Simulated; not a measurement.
# F vacancy in LiNbF₆: how the atoms around it move

An F vacancy in LiNbF₆, a crystal with space group R3̄: charge state +1, in a supercell of 63 atoms. The atoms were relaxed with PBEsol.

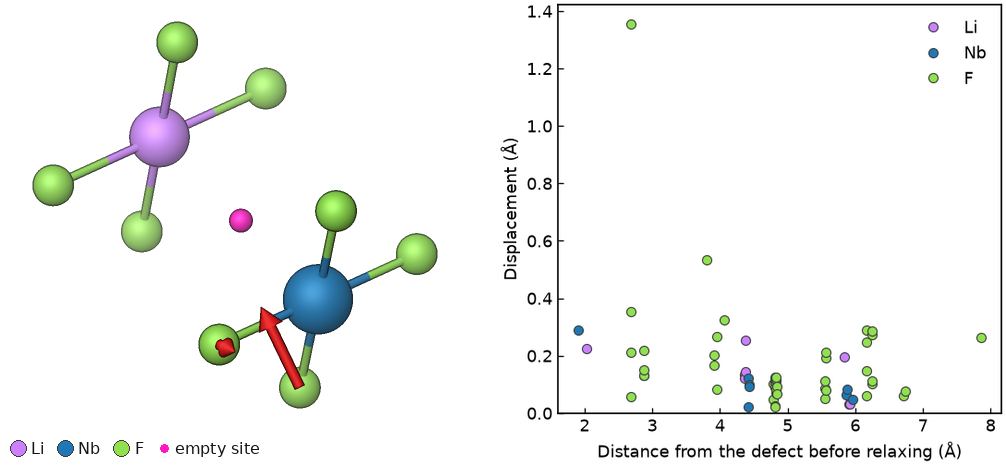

Left: the surroundings of the defect before relaxing, with arrows that show the displacements. Right: how far each atom moves.

The nearest neighbours of the empty site are one Nb and one Li. Their distance from it grows from 1.97 to 2.21 Å on average. One F from farther out comes as near as that, 1.37 Å away. The largest displacement is 1.36 Å; beyond 5.6 Å, half the shortest distance between a defect and its periodic image, no atom moves by more than 0.29 Å.

Measured cost: 3.8 min on 4 threads of Arm Neoverse V1, shared host (relaxation of atoms, PBEsol, Li8Nb8F47, 63 atoms, charge +1, k-mesh 1×1×1, cutoff 420 eV).
